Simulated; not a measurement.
Geometry relaxation of ZrVGe (part 1 of 2)

ZrVGe (I4/mmm, 6 atoms in the cell), computed with DFT, r2SCAN, PAW with the program's default frozen-core files, scalar-relativistic, no spin polarisation.

The structure derives from a Materials Project entry. It belongs to a series of runs on one base structure; here: product relaxed, PAW files. Figures and captions count atoms from 1; the log counts them from 0 in places.

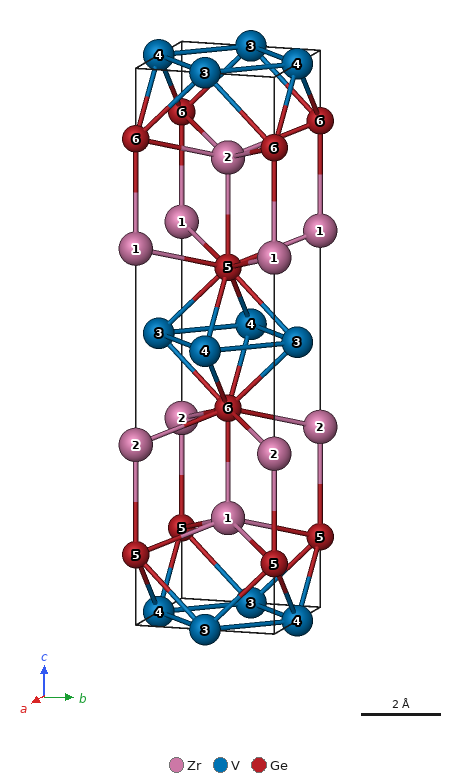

**Figure 1.** The structure as given in the input (ball-and-stick view of the cell 2 times as large as that of the calculation, set on its symmetry axes, seen slightly off an axis; atoms are numbered from 1 in the order of the input). Near neighbours in the crystal (not all of them lie inside the picture): Zr has 5 Ge at 2.74 to 2.87 Å; V has 4 Ge at 2.62 Å and 4 V at 2.64 Å; Ge has 4 V at 2.62 Å and 5 Zr at 2.74 to 2.87 Å.

Input file
```yaml
crystal:
  lattice:
    - [-1.8675082456, 1.8675082456, 7.2639464904]
    - [1.8675082456, -1.8675082456, 7.2639464904]
    - [1.8675082456, 1.8675082456, -7.2639464904]
  atoms:
    - { symbol: Zr, position: [0.67621589, 0.67621589, 0.0] }
    - { symbol: Zr, position: [0.32378411, 0.32378411, 0.0] }
    - { symbol: V, position: [0.5, 0.0, 0.5] }
    - { symbol: V, position: [0.0, 0.5, 0.5] }
    - { symbol: Ge, position: [0.12654754, 0.12654754, 0.0] }
    - { symbol: Ge, position: [0.87345246, 0.87345246, 0.0] }
kpoints:
  mp_grid: { grid: [12, 12, 12] }
scf:
  occupations: { method: fermi_dirac, width: 0.05 }
hamiltonian:
  xc: r2scan
  pseudopotentials: { kind: paw }
output:
  forces: true
  stress: true
  eigenvalues: true
relax:
  f_tol: 0.005
  max_steps: 50
  cell: {}
```

Hardware: 2 threads of Arm Neoverse V1, 24 GiB of memory available, shared host.

Command:
```bash
dft run input.yaml --threads 2 --pin off --max-ram 5120MiB --backend cpu --events-out ev --progress --plain --runs-dir out
```

Output
```
basis.fft_grid_basis auto: the FFT boxes are laid along the combinations [[1, 0, 1], [0, 1, 1], [0, 0, 1]] of the cell's own vectors, 3.735, 3.735 and 7.729 Å long. The dense box has 30×30×60 points. Along the cell's own vectors, as sized, it would have 60×60×60, 4.00 times as many. Of the 16 symmetry operations that the crystal satisfies within crystal.symmetry.tolerance (time reversal apart; of a slab, those that keep its plane) the dense box along the cell's own vectors carries 16, and the one as laid loses 12 of those. basis.fft_grid_basis: typed keeps the cell's own vectors: state it where this run's energies or levels are differenced outside the engine with another run's, or held beside a run that keeps those vectors.
Engine: dft, aarch64-unknown-linux-gnu
Pseudopotentials: kind: paw
Pseudopotential: Zr, paw, valence charge 12, recommended cutoff 500 eV (meta_gga), Zr.paw
Pseudopotential: V, paw, valence charge 13, recommended cutoff 500 eV (meta_gga), V.paw
Pseudopotential: Ge, paw, valence charge 14, recommended cutoff 500 eV (meta_gga), Ge.paw
Functional definition: r2SCAN
  parameter k0 = 0.174
  parameter k1 = 0.065
  parameter a1 = 4.9479
  exchange = r2scan_x(k0 = k0, k1 = k1, a1 = a1)
  correlation = r2scan_c
Crystal: 6 atoms, lattice volume = 101.335 Å³
Basis set: ecut = 500 eV, 2567 PW (Γ), FFT grids on a1+a3, a2+a3, a3, exchange–correlation on 120×120×240 points (64 copies of the dense FFT grid, shifted against one another)
Bands: 47, of which v1, the nominal top of the filled ones, is band 39 counted from 1 (38 counted from 0)
Symmetry: 16 space group operations
Space group: I4/mmm (ITA 139), of the structure as read, at distance tolerance 4.7e-5 Å
k-points: 163 of 1728
Non-local potential: Zr, projectors of the file, l = 0: 3, l = 1: 2, l = 2: 2, l = 3: 2
Non-local potential: V, projectors of the file, l = 0: 3, l = 1: 2, l = 2: 3, l = 3: 1
Non-local potential: Ge, projectors of the file, l = 0: 2, l = 1: 2, l = 2: 3, l = 3: 1
PAW form: soft (Blöchl's): semilocal exchange-correlation on the pseudo side does not see the compensation charge
PAW frozen core: Zr, regenerated for the run's functional (the file was generated under x = pbe(κ = 0.804, μ = 0.2195149727645171), c = pbe(β = 0.06672455060314922))
PAW frozen core: V, regenerated for the run's functional (the file was generated under x = pbe(κ = 0.804, μ = 0.2195149727645171), c = pbe(β = 0.06672455060314922))
PAW frozen core: Ge, regenerated for the run's functional (the file was generated under x = pbe(κ = 0.804, μ = 0.2195149727645171), c = pbe(β = 0.06672455060314922))
PAW one-centre angular grid: Zr, 590 points (default); XC on 160 Gauss nodes
PAW one-centre angular grid: V, 590 points (default); XC on 160 Gauss nodes
PAW one-centre angular grid: Ge, 590 points (default); XC on 160 Gauss nodes
Initial density: superposition of atomic densities (neutral atoms: chi_scale 0, normalization atom), corrected by the library's trained network
Initial wavefunctions: pseudopotential atomic-orbital guess
Functional: x = r2scan, c = r2scan; τ floored in thin density (d = 2e-4 eV/Å³)
SCF iter   1: F=—  HF=-22834.397220 eV  |F-HF|=—  |Δ(HF+E_count)|=         —  Δρ=1.96e-2  dr2=5.53e-1  dr2_τ=6.43e-2  ethr=1.77e-3  ⟨swp⟩=5.1  Hψ=24892  notcnv=0  defer=30
preconditioner: auto → Kerker (q_TF=auto, 2.612 Å⁻¹)  [metal: Δε(μ)=0.019 eV  Ē_g=17.600 eV  σ=0.050 eV  W_gap=0.09  n_scr=34 (ndim 8)  ℏωp=28.1 eV  f_vac=0.000  D(μ)=2.74/eV (n_scr^D=20)]
SCF iter   2: F=—  HF=-22834.480923 eV  |F-HF|=—  |Δ(HF+E_count)|=   8.37e-2  Δρ=1.21e-2  dr2=3.37e-1  dr2_τ=1.31e-2  ethr=7.10e-4  ⟨swp⟩=2.8  Hψ=15989  notcnv=0  defer=222
SCF iter   3: F=—  HF=-22834.460877 eV  |F-HF|=—  |Δ(HF+E_count)|=   2.00e-2  Δρ=3.81e-3  dr2=2.12e-2  dr2_τ=6.34e-4  ethr=4.32e-4  ⟨swp⟩=2.3  Hψ=9694  notcnv=0  defer=223
SCF iter   4: F=—  HF=-22834.460376 eV  |F-HF|=—  |Δ(HF+E_count)|=   5.01e-4  Δρ=1.24e-3  dr2=2.65e-3  dr2_τ=1.10e-4  ethr=2.72e-5  ⟨swp⟩=2.0  Hψ=13187  notcnv=0  defer=224
SCF iter   5: F=—  HF=-22834.460115 eV  |F-HF|=—  |Δ(HF+E_count)|=   2.61e-4  Δρ=3.91e-4  dr2=1.88e-4  dr2_τ=9.28e-6  ethr=3.40e-6  ⟨swp⟩=2.0  Hψ=11092  notcnv=0  defer=224
SCF iter   6: F=—  HF=-22834.460138 eV  |F-HF|=—  |Δ(HF+E_count)|=   2.27e-5  Δρ=1.44e-4  dr2=2.95e-5  dr2_τ=1.02e-6  ethr=2.40e-7  ⟨swp⟩=3.0  Hψ=13667  notcnv=0  defer=224
SCF iter   7: F=—  HF=-22834.460126 eV  |F-HF|=—  |Δ(HF+E_count)|=   1.19e-5  Δρ=4.53e-5  dr2=2.13e-6  dr2_τ=9.64e-8  ethr=3.79e-8  ⟨swp⟩=3.0  Hψ=14418  notcnv=0  defer=224
SCF iter   8: F=—  HF=-22834.460127 eV  |F-HF|=—  |Δ(HF+E_count)|=   6.09e-7  Δρ=1.57e-5  dr2=3.79e-7  dr2_τ=9.85e-9  ethr=2.73e-9  ⟨swp⟩=2.2  Hψ=10171  notcnv=0  defer=224
SCF iter   9: F=-22834.460127 eV  HF=-22834.460127 eV  |F-HF|=2.02e-9  |Δ(HF+E_count)|=   3.45e-8  Δρ=2.81e-6  dr2=8.94e-9  dr2_τ=2.28e-10  ethr=1.28e-10  ⟨swp⟩=8.4  Hψ=25935  notcnv=0
the search or the solves at the SCF's close seem to have found levels that the self-consistency loop had missed (the run counts 1). By its estimate they hold under 1e-12 electrons; where the run keeps them, the occupations were computed again with them
SCF 1 converged in 9 iterations: F = -22834.460127 eV  dr2 = 8.94e-9
  greatest PAW one-centre occupation: 1.000 electrons in one spin orbital (limit 2), on the V atom at site 3 (counted from 0), in its partial waves of l = 1
relax step   1: F+E_penalty+E_count = -22834.46012668 eV  Δ(F+E_penalty+E_count) = +0.000e0 eV  max|allowed force component| = 1.182e-2 eV/Å  Δτ_max = 0.0000 Å  P = -0.092 GPa  Ω = 101.335 Å³  (9 SCF iters, dr2 threshold 1.00e-7 eV, accepted)
Crystal: 6 atoms, lattice volume = 101.239 Å³
Basis set: ecut = 500 eV, 2551 PW (Γ), FFT grids on a1+a3, a2+a3, a3, exchange–correlation on 120×120×240 points (64 copies of the dense FFT grid, shifted against one another)
Initial density: handed on by an earlier stage of this run
Initial wavefunctions: those handed on with the density
iter 1 solved again at ethr=2.81e-6 eV; its pass at ethr=3.10e-3 eV (dr2=2.19e-3 eV) is discarded
SCF iter   1: F=—  HF=-22834.459144 eV  |F-HF|=—  |Δ(HF+E_count)|=         —  Δρ=6.06e-4  dr2=2.15e-3  dr2_τ=1.93e-3  ethr=2.81e-6  ⟨swp⟩=1.3  Hψ=26781  notcnv=0
preconditioner: auto → Kerker (q_TF=auto, 2.612 Å⁻¹)  [metal: Δε(μ)=0.001 eV  Ē_g=17.333 eV  σ=0.050 eV  W_gap=0.01  n_scr=34 (ndim 8)  ℏωp=28.1 eV  f_vac=0.000  D(μ)=2.93/eV (n_scr^D=20)]
SCF iter   2: F=—  HF=-22834.460172 eV  |F-HF|=—  |Δ(HF+E_count)|=   1.03e-3  Δρ=4.09e-4  dr2=2.41e-4  dr2_τ=1.85e-5  ethr=2.75e-6  ⟨swp⟩=2.0  Hψ=11597  notcnv=0
SCF iter   3: F=—  HF=-22834.460150 eV  |F-HF|=—  |Δ(HF+E_count)|=   2.21e-5  Δρ=1.99e-4  dr2=3.02e-4  dr2_τ=1.72e-6  ethr=3.09e-7  ⟨swp⟩=2.0  Hψ=9063  notcnv=0
SCF iter   4: F=—  HF=-22834.460119 eV  |F-HF|=—  |Δ(HF+E_count)|=   3.16e-5  Δρ=6.95e-5  dr2=7.20e-6  dr2_τ=1.94e-7  ethr=3.09e-7  ⟨swp⟩=2.0  Hψ=9305  notcnv=0
SCF iter   5: F=—  HF=-22834.460114 eV  |F-HF|=—  |Δ(HF+E_count)|=   4.29e-6  Δρ=2.34e-5  dr2=5.82e-7  dr2_τ=8.84e-8  ethr=9.23e-9  ⟨swp⟩=2.0  Hψ=9468  notcnv=0
SCF iter   6: F=—  HF=-22834.460114 eV  |F-HF|=—  |Δ(HF+E_count)|=   3.07e-8  Δρ=1.05e-5  dr2=1.55e-7  dr2_τ=4.78e-9  ethr=7.46e-10  ⟨swp⟩=2.0  Hψ=11979  notcnv=0
SCF iter   7: F=-22834.460114 eV  HF=-22834.460114 eV  |F-HF|=5.06e-9  |Δ(HF+E_count)|=   8.94e-9  Δρ=2.44e-6  dr2=8.64e-9  dr2_τ=3.32e-10  ethr=5.67e-11  ⟨swp⟩=4.3  Hψ=23525  notcnv=0
the search or the solves at the SCF's close seem to have found levels that the self-consistency loop had missed (the run counts 2). By its estimate they hold under 1e-12 electrons; where the run keeps them, the occupations were computed again with them
SCF 2 converged in 7 iterations: F = -22834.460114 eV  dr2 = 8.64e-9
relax step   2: F+E_penalty+E_count = -22834.46011449 eV  Δ(F+E_penalty+E_count) = +1.220e-5 eV  max|allowed force component| = 2.764e-2 eV/Å  Δτ_max = 0.0039 Å  P = +0.092 GPa  Ω = 101.239 Å³  energy of the carried Pulay correction = +4.703e-5 eV  (7 SCF iters, dr2 threshold 4.43e-8 eV, rejected (line search))
Crystal: 6 atoms, lattice volume = 101.282 Å³
iter 1 solved again at ethr=1.42e-6 eV; its pass at ethr=3.10e-3 eV (dr2=1.11e-3 eV) is discarded
SCF iter   1: F=—  HF=-22834.459691 eV  |F-HF|=—  |Δ(HF+E_count)|=         —  Δρ=4.33e-4  dr2=1.09e-3  dr2_τ=1.02e-3  ethr=1.42e-6  ⟨swp⟩=1.0  Hψ=26713  notcnv=0
preconditioner: auto → Kerker (q_TF=auto, 2.612 Å⁻¹)  [metal: Δε(μ)=0.006 eV  Ē_g=17.340 eV  σ=0.050 eV  W_gap=0.03  n_scr=34 (ndim 8)  ℏωp=28.1 eV  f_vac=0.000  D(μ)=2.92/eV (n_scr^D=20)]
SCF iter   2: F=—  HF=-22834.460219 eV  |F-HF|=—  |Δ(HF+E_count)|=   5.28e-4  Δρ=2.92e-4  dr2=1.21e-4  dr2_τ=9.53e-6  ethr=1.40e-6  ⟨swp⟩=2.0  Hψ=11589  notcnv=0
SCF iter   3: F=—  HF=-22834.460209 eV  |F-HF|=—  |Δ(HF+E_count)|=   1.02e-5  Δρ=1.40e-4  dr2=1.49e-4  dr2_τ=8.32e-7  ethr=1.55e-7  ⟨swp⟩=2.0  Hψ=9062  notcnv=0
SCF iter   4: F=—  HF=-22834.460193 eV  |F-HF|=—  |Δ(HF+E_count)|=   1.66e-5  Δρ=4.94e-5  dr2=3.69e-6  dr2_τ=9.35e-8  ethr=1.55e-7  ⟨swp⟩=2.0  Hψ=9313  notcnv=0
SCF iter   5: F=—  HF=-22834.460186 eV  |F-HF|=—  |Δ(HF+E_count)|=   6.28e-6  Δρ=1.68e-5  dr2=3.23e-7  dr2_τ=4.27e-8  ethr=4.73e-9  ⟨swp⟩=2.0  Hψ=9461  notcnv=0
SCF iter   6: F=—  HF=-22834.460186 eV  |F-HF|=—  |Δ(HF+E_count)|=   1.18e-8  Δρ=7.47e-6  dr2=7.88e-8  dr2_τ=2.36e-9  ethr=4.14e-10  ⟨swp⟩=2.0  Hψ=11938  notcnv=0
SCF iter   7: F=—  HF=-22834.460186 eV  |F-HF|=—  |Δ(HF+E_count)|=   4.37e-9  Δρ=1.78e-6  dr2=4.35e-9  dr2_τ=1.68e-10  ethr=1.01e-10  ⟨swp⟩=2.1  Hψ=9336  notcnv=0
SCF iter   8: F=—  HF=-22834.460186 eV  |F-HF|=—  |Δ(HF+E_count)|=  7.64e-11  Δρ=9.56e-7  dr2=1.52e-9  dr2_τ=3.07e-11  ethr=5.58e-12  ⟨swp⟩=2.0  Hψ=11373  notcnv=0
SCF iter   9: F=—  HF=-22834.460186 eV  |F-HF|=—  |Δ(HF+E_count)|=  2.51e-10  Δρ=2.31e-7  dr2=1.04e-10  dr2_τ=2.64e-12  ethr=1.95e-12  ⟨swp⟩=2.0  Hψ=11149  notcnv=0
SCF iter  10: F=-22834.460186 eV  HF=-22834.460186 eV  |F-HF|=2.18e-11  |Δ(HF+E_count)|=    0.00e0  Δρ=8.38e-8  dr2=1.59e-11  dr2_τ=2.69e-13  ethr=1.00e-12  ⟨swp⟩=4.0  Hψ=23020  notcnv=0
SCF 3 converged in 10 iterations: F = -22834.460186 eV  dr2 = 1.59e-11
  greatest PAW one-centre occupation: 1.000 electrons in one spin orbital (limit 2), on the V atom at site 2 (counted from 0), in its partial waves of l = 1
relax step   3: F+E_penalty+E_count = -22834.46018631 eV  Δ(F+E_penalty+E_count) = -5.963e-5 eV  max|allowed force component| = 4.134e-3 eV/Å  Δτ_max = 0.0010 Å  P = +0.000 GPa  Ω = 101.282 Å³  energy of the carried Pulay correction = +2.586e-5 eV  (10 SCF iters, accepted)
Initial wavefunctions: pseudopotential atomic-orbital guess (no wavefunctions were taken with the density)
iter 1 solved again at ethr=5.12e-8 eV; its pass at ethr=3.10e-3 eV (dr2=4.00e-5 eV) is discarded
SCF iter   1: F=—  HF=-22834.460159 eV  |F-HF|=—  |Δ(HF+E_count)|=         —  Δρ=1.67e-6  dr2=3.15e-10  dr2_τ=3.05e-9  ethr=5.12e-8  ⟨swp⟩=3.7  Hψ=46224  notcnv=0
eigensolver tolerance schedule: the retry pair's looser diagonalisation over-reported the residual by 127043.39 of it (diagonalisation noise at an unbounded share of the residual, at the tolerance the schedule requests for it); recorded, not acted on — ethr = c·dr2/N_el stays at c = 1.0e-1
preconditioner: auto → Kerker (q_TF=auto, 2.612 Å⁻¹)  [metal: Δε(μ)=0.002 eV  Ē_g=17.337 eV  σ=0.050 eV  W_gap=0.01  n_scr=34 (ndim 8)  ℏωp=28.1 eV  f_vac=0.000  D(μ)=2.93/eV (n_scr^D=20)]
SCF iter   2: F=—  HF=-22834.460158 eV  |F-HF|=—  |Δ(HF+E_count)|=   1.17e-6  Δρ=9.94e-7  dr2=4.92e-10  dr2_τ=1.58e-10  ethr=1.00e-12  ⟨swp⟩=3.7  Hψ=20508  notcnv=0
SCF iter   3: F=—  HF=-22834.460158 eV  |F-HF|=—  |Δ(HF+E_count)|=  1.67e-10  Δρ=4.84e-7  dr2=2.28e-10  dr2_τ=3.26e-11  ethr=1.00e-12  ⟨swp⟩=2.0  Hψ=8856  notcnv=0
SCF iter   4: F=-22834.460158 eV  HF=-22834.460158 eV  |F-HF|=7.28e-12  |Δ(HF+E_count)|=  7.28e-12  Δρ=1.11e-7  dr2=7.64e-12  dr2_τ=1.36e-12  ethr=1.00e-12  ⟨swp⟩=3.5  Hψ=26120  notcnv=0
SCF 4 converged in 4 iterations: F = -22834.460158 eV  dr2 = 7.64e-12
relax step   4: F+E_penalty+E_count = -22834.46015814 eV  Δ(F+E_penalty+E_count) = +2.818e-5 eV  max|allowed force component| = 4.133e-3 eV/Å  Δτ_max = 0.0000 Å  P = +0.000 GPa  Ω = 101.282 Å³  stress off target by 5.20e-3 GPa  SCF on the basis re-selected at this cell (its energy is not comparable with the rows above)  (4 SCF iters)
```

Run time: the run behind this (6 atoms in its input) took 4.1 min on 2 threads of Arm Neoverse V1. The machine was shared with other jobs. The program was a development build.
